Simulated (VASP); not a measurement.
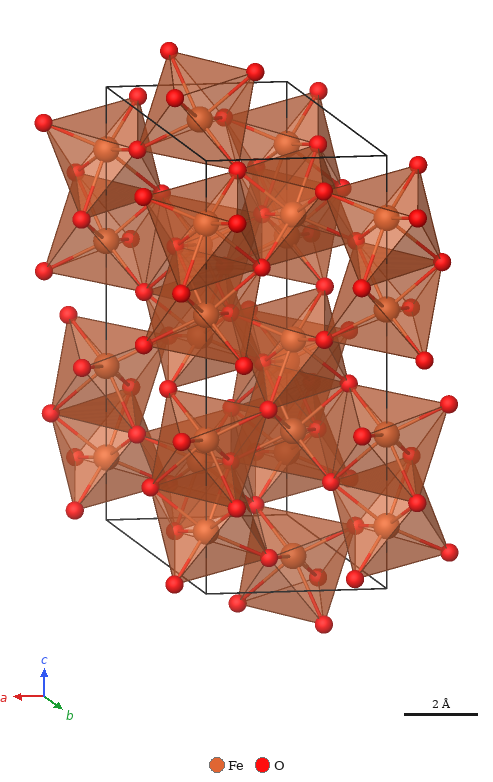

Fig. 1: The starting structure (polyhedral view of the cell 3 times as large as that of the calculation, set on its symmetry axes, seen at an oblique angle; polyhedra are completed across the faces of the cell).

Run report: Fe₂O₃, geometry relaxation (part 1 of 3)

System: Fe₂O₃ (10 atoms in the cell).
Method: Kohn-Sham DFT of a periodic cell, r2SCAN, VASP PAW PBE potentials, recommended, spin-polarised (VASP 6.6.1).

The structure derives from an entry of the Crystallography Open Database.

### INCAR
```
SYSTEM = Fe2O3
ALGO     = Normal         ! electronic algorithm
AMIX     = 0.2          
AMIX_MAG = 0.8          
BMIX     = 1E-4         
BMIX_MAG = 1E-4         
EDIFF    = 1E-7           ! SCF threshold, eV
EDIFFG   = -0.005         ! ionic threshold
ENCUT    = 600            ! plane-wave cutoff, eV
IBRION   = 2              ! ionic algorithm
ISIF     = 3              ! what is computed and relaxed
ISMEAR   = 1              ! smearing method
ISPIN    = 2              ! spin polarisation
KPAR     = 4            
LASPH    = .TRUE.         ! aspherical terms in the spheres
LCHARG   = .FALSE.        ! write CHGCAR
LMAXMIX  = 4              ! l up to which the mixer works
LMIXTAU  = .TRUE.       
LORBIT   = 11             ! projections on sites
LREAL    = .FALSE.        ! projectors in reciprocal space
LWAVE    = .FALSE.        ! write WAVECAR
MAGMOM   = 5 -5 5 -5 0 0 0 0 0 0 ! initial moments
METAGGA  = R2SCAN         ! meta-GGA
NELM     = 150            ! most SCF steps
NSW      = 90             ! ionic steps
PREC     = Accurate       ! precision mode
SIGMA    = 0.1            ! smearing width, eV
```

### KPOINTS
```
k-points
0
G
  9 9 9
  0 0 0
```

### POSCAR
```
Fe2O3                                   
1.0
    2.5008837450      1.4438859053      4.5816020431
   -2.5008837450      1.4438859053      4.5816020431
    0.0000000000     -2.8877718105      4.5816020431
  Fe              O             
     4     6
Direct
     0.3556924702918565    0.3556924702918565    0.3556924702918565
     0.1443075297081435    0.1443075297081435    0.1443075297081435
     0.6443075297081434    0.6443075297081434    0.6443075297081434
     0.8556924702918566    0.8556924702918566    0.8556924702918566
     0.5575322669309779    0.9424677330690221    0.2500000000000000
     0.2499999999999910    0.5575322669309690    0.9424677330690397
     0.9424677330690310    0.2500000000000089    0.5575322669309603
     0.4424677330690219    0.0575322669309780    0.7500000000000000
     0.7500000000000089    0.4424677330690310    0.0575322669309601
     0.0575322669309691    0.7499999999999911    0.4424677330690399
```

Hardware: 4 threads of Intel Xeon @ 2.50GHz (Skylake/Cascade Lake), 144 GiB of memory available, shared host.

Run as:
```bash
cat potpaw_PBE.64/Fe/POTCAR potpaw_PBE.64/O/POTCAR > POTCAR
mpirun -np 4 vasp_std > vasp.out
```

### OSZICAR
```
N       E                     dE             d eps       ncg     rms          rms(c)
DAV:   1     0.866655559806E+03    0.86666E+03   -0.36232E+04 13600   0.232E+03
DAV:   2     0.660231252636E+02   -0.80063E+03   -0.77446E+03 13744   0.549E+02
DAV:   3    -0.124827313746E+03   -0.19085E+03   -0.18555E+03 19864   0.261E+02
DAV:   4    -0.149602249865E+03   -0.24775E+02   -0.22956E+02 21344   0.934E+01
DAV:   5    -0.150589293851E+03   -0.98704E+00   -0.99301E+00 19944   0.217E+01    0.457E+01
DAV:   6    -0.109710410764E+03    0.40879E+02   -0.70203E+01 22208   0.974E+01    0.481E+01
DAV:   7    -0.109748351418E+03   -0.37941E-01   -0.27634E+01 25624   0.678E+01    0.401E+01
DAV:   8    -0.110803030222E+03   -0.10547E+01   -0.78123E+00 20440   0.670E+01    0.241E+01
DAV:   9    -0.109935819914E+03    0.86721E+00   -0.44289E+00 19504   0.546E+01    0.138E+01
DAV:  10    -0.110205816469E+03   -0.27000E+00   -0.19542E+00 21656   0.935E+00    0.395E+00
DAV:  11    -0.110100567295E+03    0.10525E+00   -0.93514E-01 22184   0.191E+01    0.429E-01
DAV:  12    -0.110115473565E+03   -0.14906E-01   -0.14186E-01 20344   0.455E+00    0.444E-01
DAV:  13    -0.110117534669E+03   -0.20611E-02   -0.64046E-03 20184   0.896E-01    0.237E-01
DAV:  14    -0.110117616156E+03   -0.81487E-04   -0.21774E-03 26280   0.835E-01    0.229E-01
DAV:  15    -0.110117822070E+03   -0.20591E-03   -0.89148E-04 24496   0.347E-01    0.174E-01
DAV:  16    -0.110117633717E+03    0.18835E-03   -0.15975E-03 25424   0.769E-01    0.636E-02
DAV:  17    -0.110117652652E+03   -0.18935E-04   -0.31356E-04 22968   0.343E-01    0.285E-02
DAV:  18    -0.110117651834E+03    0.81795E-06   -0.16943E-05 16256   0.322E-02    0.229E-02
DAV:  19    -0.110117649803E+03    0.20308E-05   -0.30932E-06 23200   0.144E-02    0.170E-02
DAV:  20    -0.110117648369E+03    0.14349E-05   -0.76612E-06 21392   0.174E-02    0.870E-03
DAV:  21    -0.110117648306E+03    0.62249E-07   -0.19712E-06 20536   0.907E-03    0.317E-03
DAV:  22    -0.110117648466E+03   -0.15936E-06   -0.17433E-07  7048   0.558E-03    0.150E-03
DAV:  23    -0.110117648357E+03    0.10880E-06   -0.12812E-07  6800   0.687E-03    0.119E-03
DAV:  24    -0.110117648255E+03    0.10143E-06   -0.27378E-08  6800   0.187E-03    0.515E-04
DAV:  25    -0.110117648270E+03   -0.14332E-07   -0.20438E-08  6800   0.349E-03
   1 F= -.11011765E+03 E0= -.11011834E+03  d E =-.110118E+03  mag=    -0.0000
       N       E                     dE             d eps       ncg     rms          rms(c)
DAV:   1    -0.110117647635E+03    0.61999E-06   -0.44328E-03 17096   0.567E-01    0.918E-02
DAV:   2    -0.110117686613E+03   -0.38978E-04   -0.16818E-04 15312   0.101E-01    0.429E-02
DAV:   3    -0.110117667915E+03    0.18698E-04   -0.76494E-05 17232   0.539E-02    0.282E-02
DAV:   4    -0.110117666783E+03    0.11325E-05   -0.48670E-06 17912   0.568E-02    0.228E-02
DAV:   5    -0.110117665493E+03    0.12896E-05   -0.31710E-06 18616   0.333E-02    0.177E-02
DAV:   6    -0.110117663873E+03    0.16204E-05   -0.14063E-06 13968   0.215E-02    0.715E-03
DAV:   7    -0.110117663734E+03    0.13874E-06   -0.20208E-07  8376   0.866E-03    0.494E-03
DAV:   8    -0.110117663133E+03    0.60073E-06   -0.91232E-08  6976   0.147E-02    0.120E-03
DAV:   9    -0.110117663302E+03   -0.16809E-06   -0.26198E-07  8472   0.381E-03    0.581E-04
DAV:  10    -0.110117663414E+03   -0.11259E-06   -0.31704E-08  6800   0.172E-03    0.413E-04
DAV:  11    -0.110117663451E+03   -0.36999E-07   -0.11346E-08  6800   0.107E-03
   2 F= -.11011766E+03 E0= -.11011836E+03  d E =-.151814E-04  mag=    -0.0000
```

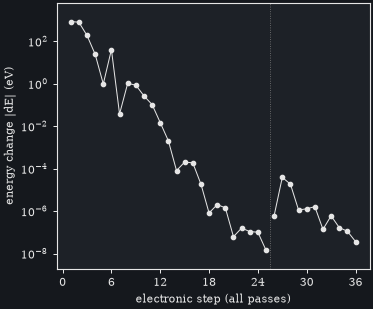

Fig. 2: Convergence of the self-consistent field: energy change |dE| against the electronic step. Each stretch between dotted lines is the SCF of one geometry step of a relaxation. The 2 ionic steps take 11 to 25 electronic steps each. The density is held fixed in the first few steps, and dE rises again when its update begins.

### Parts of OUTCAR
```
SYSTEM = Fe2O3
   AMIX = 0.2
   AMIX_MAG = 0.8
   EDIFF = 1E-7
   EDIFFG = -0.005
   ENCUT = 600
   IBRION = 2
   ISIF = 3
   ISMEAR = 1
   ISPIN = 2
   LASPH = .TRUE.
   LORBIT = 11
   LREAL = .FALSE.
   METAGGA = R2SCAN
   NELM = 150
   NSW = 90
   PREC = Accurate

 ion  position               nearest neighbor table
   1  0.356  0.356  0.356-  10 1.93   8 1.93   9 1.93   5 2.12   6 2.12   7 2.12   2 2.91   3 2.95
                             3 2.95   3 2.95
   2  0.144  0.144  0.144-   9 1.93   8 1.93  10 1.93   5 2.12   7 2.12   6 2.12   1 2.91   4 2.95
                             4 2.95   4 2.95
   3  0.644  0.644  0.644-   7 1.93   5 1.93   6 1.93   8 2.12   9 2.12  10 2.12   4 2.91   1 2.95
                             1 2.95   1 2.95
   4  0.856  0.856  0.856-   6 1.93   5 1.93   7 1.93   8 2.12  10 2.12   9 2.12   3 2.91   2 2.95
                             2 2.95   2 2.95
   5  0.558  0.942  0.250-   3 1.93   4 1.93   1 2.12   2 2.12
   6  0.250  0.558  0.942-   4 1.93   3 1.93   1 2.12   2 2.12
   7  0.942  0.250  0.558-   3 1.93   4 1.93   2 2.12   1 2.12
   8  0.442  0.058  0.750-   1 1.93   2 1.93   3 2.12   4 2.12
   9  0.750  0.442  0.058-   2 1.93   1 1.93   3 2.12   4 2.12
  10  0.058  0.750  0.442-   1 1.93   2 1.93   4 2.12   3 2.12

  LATTYP: Found a trigonal (rhomboedric) cell.
 ALAT       =     5.4157458669
 COS(alpha) =     0.5735182515

  Lattice vectors:

 A1 = (   2.5008837450,   1.4438859053,   4.5816020431)
 A2 = (  -2.5008837450,   1.4438859053,   4.5816020431)
 A3 = (   0.0000000000,  -2.8877718105,   4.5816020431)

Analysis of symmetry for initial positions (statically):
=====================================================================
 Subroutine PRICEL returns:
 Original cell was already a primitive cell.

 Routine SETGRP: Setting up the symmetry group for a
 trigonal (rhombohedral) supercell.

 Subroutine GETGRP returns: Found 12 space group operations
 (whereof  6 operations were pure point group operations)
 out of a pool of 12 trial point group operations.

The static configuration has the point symmetry S_6 .
 The point group associated with its full space group is D_3d.

Analysis of symmetry for dynamics (positions and initial velocities):
=====================================================================
 Subroutine PRICEL returns:
 Original cell was already a primitive cell.

 Routine SETGRP: Setting up the symmetry group for a
 trigonal (rhombohedral) supercell.

 Subroutine GETGRP returns: Found 12 space group operations
 (whereof  6 operations were pure point group operations)
 out of a pool of 12 trial point group operations.

The dynamic configuration has the point symmetry S_6 .
 The point group associated with its full space group is D_3d.

Analysis of structural, dynamic, and magnetic symmetry:
=====================================================================
 Subroutine PRICEL returns:
 Original cell was already a primitive cell.

 Routine SETGRP: Setting up the symmetry group for a
 trigonal (rhombohedral) supercell.

 Subroutine GETGRP returns: Found 12 space group operations
 (whereof  6 operations were pure point group operations)
 out of a pool of 12 trial point group operations.

The overall configuration has the point symmetry S_6 .
 The point group associated with its full space group is D_3d.

 Subroutine INISYM returns: Found 12 space group operations
 (whereof  6 operations are pure point group operations),
 and found     1 'primitive' translations

----------------------------------------------------------------------------------------

                                     Primitive cell

  volume of cell :      99.2647

  direct lattice vectors                    reciprocal lattice vectors
     2.500883745  1.443885905  4.581602043     0.199929325  0.115429250  0.072754755
    -2.500883745  1.443885905  4.581602043    -0.199929325  0.115429250  0.072754755
     0.000000000 -2.887771810  4.581602043     0.000000000 -0.230858499  0.072754755

  length of vectors
     5.415745867  5.415745867  5.415745868     0.242051443  0.242051443  0.242051443

  position of ions in fractional coordinates (direct lattice)
     0.355692470  0.355692470  0.355692470
     0.144307530  0.144307530  0.144307530
     0.644307530  0.644307530  0.644307530
     0.855692470  0.855692470  0.855692470
     0.557532267  0.942467733  0.250000000
     0.250000000  0.557532267  0.942467733
     0.942467733  0.250000000  0.557532267
     0.442467733  0.057532267  0.750000000
     0.750000000  0.442467733  0.057532267
     0.057532267  0.750000000  0.442467733

  ion indices of the primitive-cell ions
   primitive index   ion index
                 1           1
                 2           2
                 3           3
                 4           4
                 5           5
                 6           6
                 7           7
                 8           8
                 9           9
                10          10

----------------------------------------------------------------------------------------

 KPOINTS: k-points

Automatic generation of k-mesh.
 Grid dimensions read from file:
 generate k-points for:    9    9    9

 Generating k-lattice:

  Cartesian coordinates                     Fractional coordinates (reciprocal lattice)
     0.022214369  0.012825472  0.008083862     0.111111111  0.000000000 -0.000000000
    -0.022214369  0.012825472  0.008083862     0.000000000  0.111111111 -0.000000000
     0.000000000 -0.025650944  0.008083862     0.000000000  0.000000000  0.111111111

  Length of vectors
     0.026894605  0.026894605  0.026894605

  Shift w.r.t. Gamma in fractional coordinates (k-lattice)
     0.000000000  0.000000000  0.000000000

 Subroutine IBZKPT returns following result:
 ===========================================

 Found     85 irreducible k-points:

 Following reciprocal coordinates:
            Coordinates               Weight
  0.000000  0.000000  0.000000      1.000000
  0.111111  0.000000  0.000000      6.000000
  0.222222  0.000000  0.000000      6.000000
  0.333333  0.000000  0.000000      6.000000
  0.444444  0.000000  0.000000      6.000000
  0.111111  0.111111  0.000000      6.000000
  0.222222  0.111111  0.000000     12.000000
  0.333333  0.111111  0.000000     12.000000
  0.444444  0.111111  0.000000     12.000000
 -0.444444  0.111111 -0.000000     12.000000
 -0.333333  0.111111 -0.000000     12.000000
 -0.222222  0.111111  0.000000     12.000000
 -0.111111  0.111111  0.000000      6.000000
  0.222222  0.222222 -0.000000      6.000000
  0.333333  0.222222  0.000000     12.000000
  0.444444  0.222222  0.000000     12.000000
 -0.444444  0.222222  0.000000     12.000000
 -0.333333  0.222222 -0.000000     12.000000
 -0.222222  0.222222  0.000000      6.000000
  0.333333  0.333333  0.000000      6.000000
  0.444444  0.333333  0.000000     12.000000
 -0.444444  0.333333  0.000000     12.000000
 -0.333333  0.333333  0.000000      6.000000
  0.444444  0.444444 -0.000000      6.000000
 [... further k-points ...]
```

Run time: the r2SCAN cell relaxation behind this (10 atoms in its input) took 49 min of wall time on 4 MPI ranks of Intel Xeon Platinum 8259CL (Skylake/Cascade Lake). The machine was shared with other jobs, which can slow a run.
